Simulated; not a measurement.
# V_F (+1) in a 40-atom cell of BaLiF3 (Pm-3m), part 2 of 2

One charge state (+1) of a vacancy in BaLiF3 (Pm-3m), run in a cell of 40 host atoms with 1 F taken out.

Plane-wave PAW DFT, PBEsol; relaxation and single points of a defect supercell at fixed charge in a uniform background.

So far: The structure; Relaxation, PBEsol.

## Step 3: Levels and charges at this geometry

Level of this step: plane-wave PAW DFT, PBEsol; single point of a charged defect supercell on the structure relaxed with PBEsol; PAW set soft_1.

This run also reports how far each state near the gap is spread.

The input, qp1.point/input.yaml:

```yaml
crystal:
  checkpoint: "../qp1.relax.run"
  host: checkpoint
total_charge: 1
basis:
  ecutwfc: 420
  xc_grid: 2
hamiltonian:
  xc: pbesol
  pseudopotentials: { kind: paw, paw: { folder: soft_1 }, xc_functional: pbe }
kpoints:
  mp_grid: { grid: [1, 1, 1] }
scf:
  occupations: { method: fixed }
  max_iter: 60
output:
  forces: true
  eigenvalues: true
  charged_corrections:
    epsilon: 2.68
    static_epsilon: 15.74
    defect_position: [0.25, 0.5, 0.25]
  eigenstates: { localisation: true }
  populations: true
  band_densities: [{ bands: [v1, v1] }, { bands: [c1, c1] }]
  write_density: true
  write_potential: true
  volumetric_format: npy
  elf: true
checkpoint:
  read: "../qp1.relax.run"
  write: "../qp1.point.run"
  compress: false
  write_wavefunctions: false
  write_every: 100000
```

The run is started by

```console
> dft run input.yaml --threads 4 --pin off --max-ram 15073MiB --backend cpu --events-out ev --progress --plain --runs-dir out
```

Numbers of over 12 decimals in the logs are rounded to 6 here.

Output:

```text
[...]
crystal.checkpoint: the structure is that of <dir>, a `relax` run, at its step 5: its result, under pbesol at a charge of 1 e; 39 atoms read, 0 with a starting moment; crystal.structure_sha256 for this input is
[...]
Crystal: 39 atoms, lattice volume = 496.241 Å³
Basis set: ecut = 420 eV, 9771 PW (Γ), exchange–correlation on 108×108×108 points (8 copies of the dense FFT grid, shifted against one another)
Bands: 171, of which v1, the nominal top of the filled ones, is band 132 counted from 1 (131 counted from 0)
Symmetry: 1 space group operations
[...]
k-points: 1
[...]
Stability of the state it starts from, as read at its close in the unpolarized treatment: not read negative (Ritz values of 1 − χ₀K, real part plus size of imaginary part, from 1.0 to 1.3, by its mixing steps under no symmetry)
[...]
SCF iter   1: F=—  HF=-67016.842861 eV  |F-HF|=—  |Δ(HF+E_count)|=         —  Δρ=2.15e-6  dr2=2.03e-8  ethr=2.44e-11  ⟨swp⟩=3.0  Hψ=420  notcnv=0
[...]
SCF iter   2: F=-67016.842861 eV  HF=-67016.842861 eV  |F-HF|=2.01e-8  |Δ(HF+E_count)|=   1.70e-8  Δρ=1.00e-6  dr2=7.75e-9  ethr=7.71e-12  ⟨swp⟩=7.0  Hψ=856  notcnv=0
SCF 1 converged in 2 iterations: F = -67016.842861 eV  dr2 = 7.75e-9
[...]
SCF converged after 2 iterations
Free energy (F): -67016.842861 eV
[...]
Internal energy: -67016.842861 eV  (E = F + TS)
E sigma→0 (E₀):  -67016.842861 eV
Fermi energy:    4.958473 eV
[...]
--- Forces (eV/Å), atoms counted from 1 ---
  atom   1  Ba     0.00002723    -0.00030107    -0.00015488
  atom   2  Li     0.00010640     0.00167013    -0.00035621
  atom   3  F     -0.00030033     0.00028154    -0.00053229
  atom   4  F      0.00027205     0.00086029    -0.00008634
  [... 4 atoms left out ...]
  atom   9  F      0.00036906     0.00025863     0.00005719
  [... 2 atoms left out ...]
  atom  12  Li     0.00026078    -0.00182539     0.00035424
  atom  13  F      0.00014762    -0.00162337     0.00058122
  atom  14  F      0.00024629    -0.00039627    -0.00010457
  [... 3 atoms left out ...]
  atom  18  F      0.00021340     0.00121554     0.00050420
  [... 3 atoms left out ...]
  atom  22  F      0.00040697    -0.00187359     0.00022711
  [... 9 atoms left out ...]
  atom  32  F      0.00064311     0.00147898    -0.00059424
  [... 7 atoms left out ...]
  max |Σ_I F_I| component: 1.30e-5 eV/Å
--- Charged-cell corrections in eV (Makov–Payne, q = +1.000 e, ε = 2.680 of the electrons, 15.740 with the ions) ---
[...]
E_corr1          = +0.962781  (monopole, q²α_M/2εL)
  F Makov-Payne    = n/a  (the rows are of the electrons' constant alone; dft place-levels tells what screens the charge)
[...]
--- Band table (eV) ---
[...]
--- Löwdin populations: 39 sites ---
  site symbol       q [e]
     0     Ba      8.1563
     1     Li      2.2773
     2      F      7.7480
     3      F      7.7480
  [... 4 atoms left out ...]
     8      F      7.7480
  [... 2 atoms left out ...]
    11     Li      2.2773
    12      F      7.7480
    13      F      7.7480
  [... 3 atoms left out ...]
    17      F      7.7480
  [... 3 atoms left out ...]
    21      F      7.7481
  [... 9 atoms left out ...]
    31      F      7.7480
  [... 7 atoms left out ...]
  spilling = 0.008387 (of n_electrons = 264.000000)
--- Band densities, each state counted as filled ---
  window                                       electrons  max residual (eV)  cut levels
  bands: [v1, v1]                               2.000000             3.5e-9           1
  bands: [c1, c1]                               2.000000             2.3e-4           0
```

Elapsed: 2.4 s, on 4 threads of Arm Neoverse V1, shared host; peak memory 0.56 GiB.

States next to the filling edge at the first k-point, on the run's own zero (eigenstates.tsv). The participation number counts the atoms that a state is spread over, of 39; bands count from 0.

```
spin  band  energy (eV)  occupation  participation  largest share on  share
both   126        4.788        2.00           15.1                F4   0.08
both   127        4.807        2.00           15.8               F13   0.08
both   128        4.816        2.00           11.7               F19   0.14
both   129        4.873        2.00           19.9               F34   0.09
both   130        4.958        2.00           17.8               F19   0.15
both   131        4.958        2.00           17.8               F34   0.15
both   132       11.199        0.00           20.1              Ba11   0.08
both   133       11.572        0.00           20.2               Ba1   0.09
both   134       11.953        0.00           26.0              Ba20   0.06
both   135       12.895        0.00           22.0              Ba30   0.08
both   136       12.895        0.00           22.0              Ba11   0.08
```

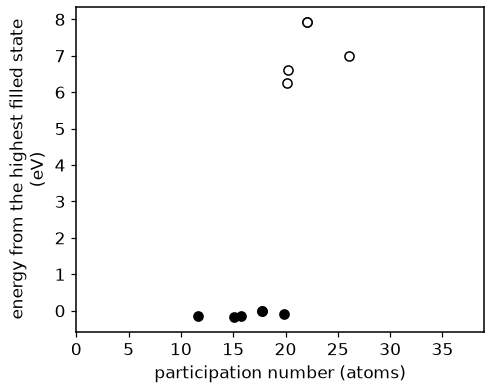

States next to the filling edge at the first k-point: energy against spread. Filled marks are occupied, open marks empty.

Under PBEsol at the zone centre alone, the highest filled state is spread over 18 of 39 atoms, and the lowest empty one, 6.24 eV above it, is spread over 20 of 39 atoms.

Löwdin populations of the atoms near the centre, and their excess over far atoms of the same element, which can also hold differences between inequivalent host sites (the log counts sites from 0):

```
atom  distance from the centre (Å)  electrons  excess
Li12                          2.13      2.277  -0.016
 Li2                          2.14      2.277  -0.016
 F32                          2.65      7.748   0.000
 F18                          2.65      7.748   0.000
 F14                          2.66      7.748   0.000
 F22                          2.66      7.748   0.000
 F13                          2.66      7.748   0.000
  F9                          2.66      7.748   0.000
```

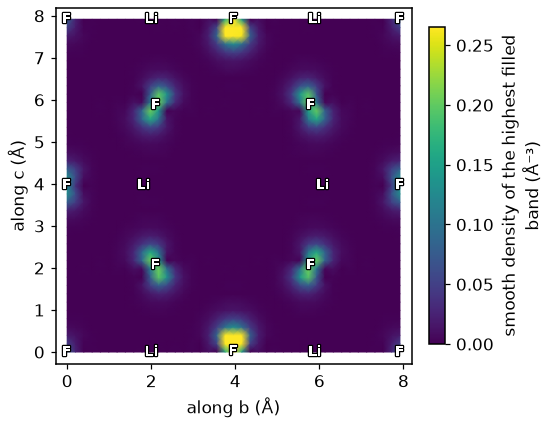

Smooth density of the highest filled band in the bc plane at fractional x = 0.250, through the centre, with atoms of Li and F within 0.45 Å of it.

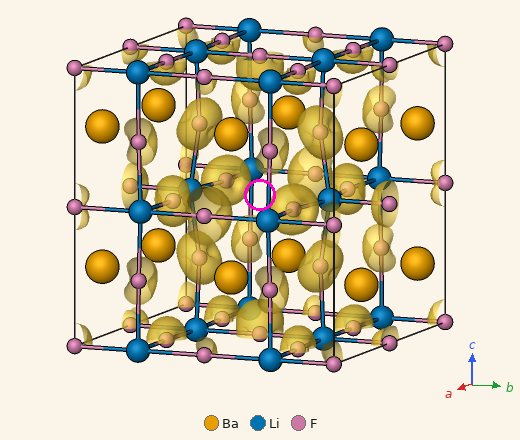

Surface of smooth density of the highest filled band = 0.016 Å⁻³, which holds about 70 % of the integral of its size. A ring marks the centre wherever it is empty.

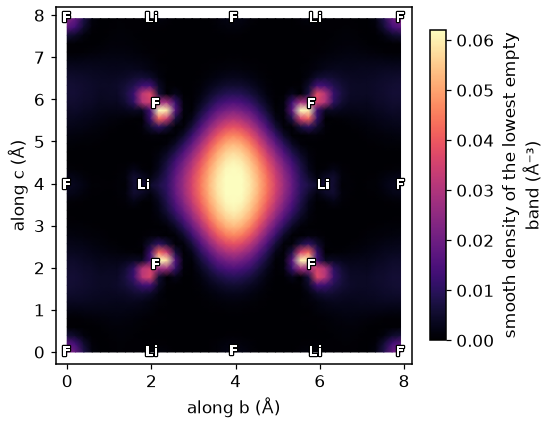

Smooth density of the lowest empty band in the bc plane at fractional x = 0.250, through the centre, with atoms of Li and F within 0.45 Å of it.

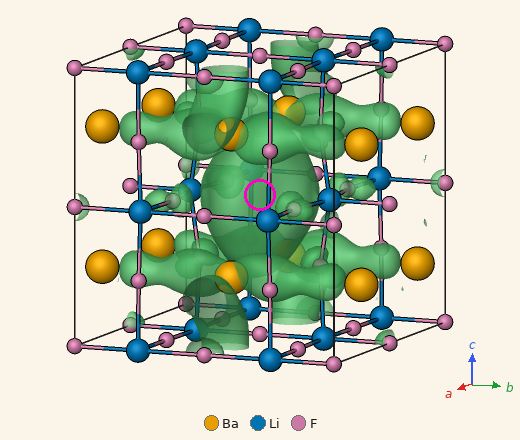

Surface of smooth density of the lowest empty band = 0.0068 Å⁻³, which holds about 70 % of the integral of its size. A ring marks the centre wherever it is empty.

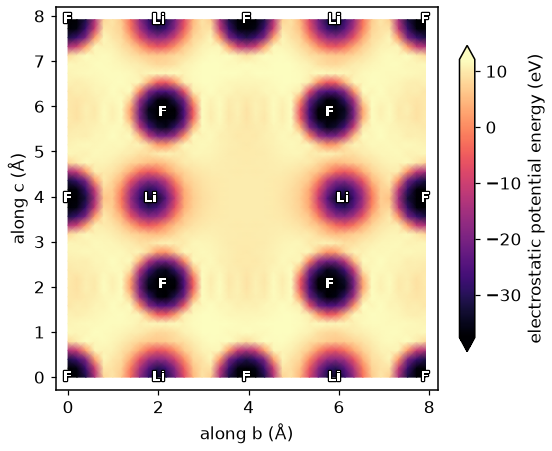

Electrostatic potential energy in the bc plane at fractional x = 0.250, through the centre, with atoms of Li and F within 0.45 Å of it. With pseudopotentials it is smooth inside the atoms' cores, unlike the true potential.

## Step 4: A series in cutoff

The input, qp1.s0/input.yaml:

```yaml
crystal:
  checkpoint: "../qp1.relax.run"
  host: checkpoint
total_charge: 1
basis:
  ecutwfc: 200
  xc_grid: 2
hamiltonian:
  xc: pbesol
  pseudopotentials: { kind: paw, paw: { folder: soft_1 }, xc_functional: pbe }
kpoints:
  mp_grid: { grid: [1, 1, 1] }
scf:
  occupations: { method: fixed }
  max_iter: 60
output:
  forces: true
  eigenvalues: true
  charged_corrections:
    epsilon: 2.68
    static_epsilon: 15.74
    defect_position: [0.25, 0.5, 0.25]
checkpoint:
  write: "../qp1.s0.run"
  compress: false
  write_wavefunctions: false
  write_every: 100000
```

Single points on the same structure, on Arm Neoverse V1, shared host:

```
setting  threads  energy less the last (eV)  largest force (eV/Å)  SCF cycles   time  peak memory (GiB)
    200        4                   188.8134                 0.365          12  1.9 s               0.39
    380        4                     0.5529                 0.008          12  3.8 s               0.56
    460        4                     0.0400                 0.004          12  4.4 s               0.65
    520        4                     0.0283                 0.004          12  5.1 s                0.7
    600        4                     0.0147                 0.004          12  6.2 s               0.80
    800        4                     0.0000                 0.004          12  9.6 s                1.1
```

From the caveats of place-levels on the PBEsol run of this state at the zone centre alone, each cut to its opening words:

- charge +1: it parts from the run at its places by a charge that spreads by about 1.7 Å along one vector (1.4 Å or more is wide), by its potential at epsilon 2.68, taken [...]
- charge +1: its only k-point is the zone centre, where a defect's energies can be off by tenths of an eV or more
- charge +1: its alignment with the host at atomic sites is doubtful: the mean over the far sites moves by +0.0849 eV from their farther parts to their nearer, more than [...]
- charge +1: its displacements don't fall off away from the defect: farther atoms stand 0.045 Å off the host's places

## Step 5: Summary of results

* charge: +1
* total moment: none, the run has no spin polarisation
* energy gained in the first finished relaxation of this state as set up: 1.09 eV, from the randomly displaced start
* largest displacement from the ideal sites: 0.15 Å
* atoms nearest to the centre: Li 2.13, Li 2.14, F 2.65, F 2.65, F 2.66, F 2.66, F 2.66, F 2.66, F 2.66, F 2.66 Å
* highest filled state at the first k-point: spread over 18 of 39 atoms
* lowest empty state at the first k-point: 6.24 eV above it, spread over 20 of 39 atoms

**Reading.** At charge +1 the cell relaxes by 1.09 eV from its start (a figure that depends in part on that start) in its first finished relaxation; after the last one (PBEsol) atoms stand up to 0.15 Å from the ideal sites; at the first k-point the highest filled state is spread over 18 of 39 atoms and the lowest empty one lies 6.24 eV above it. place-levels (PBEsol) holds charge +1 at 0 μB, and puts (+1/0) at 5.48 eV above the valence top, with a gap of 6.60 eV. The energy fell by 1.087 eV from the randomly displaced start; against the sites as typed, F22 ends farthest off, by 0.15 Å, once the mean shift is taken out. Against a neutral run at the same places, place-levels reads the difference in charge as wide (1.67 Å where it is widest against the cell, wide from 1.37 Å); the carrier so read can be that of either run. Keep in mind: sampling at the zone centre alone can move energies of charged and open-shell states by tenths of an eV or more in cells of this size; the images are only 7.9 Å apart; PBEsol makes the gap too small and tends to spread out bound carriers; spin–orbit coupling, which can matter with heavy atoms, is left out.

[Logs are printed without paths, hosts, clocks, repeated set-up lines and the standing remarks that a program may print on its own settings, such as how far it seeks lower states.]

[Hosts, paths, dates, database ids (printed as entryN), source tags and the programs' standing remarks are cut or masked in the printed files.]

[A defect's name tells the site on which it was built; relaxed atoms can leave that site.]

[For some hosts the program warned that the k-mesh of the response run may be too coarse for force constants and the static dielectric constant; such warnings are not shown here.]
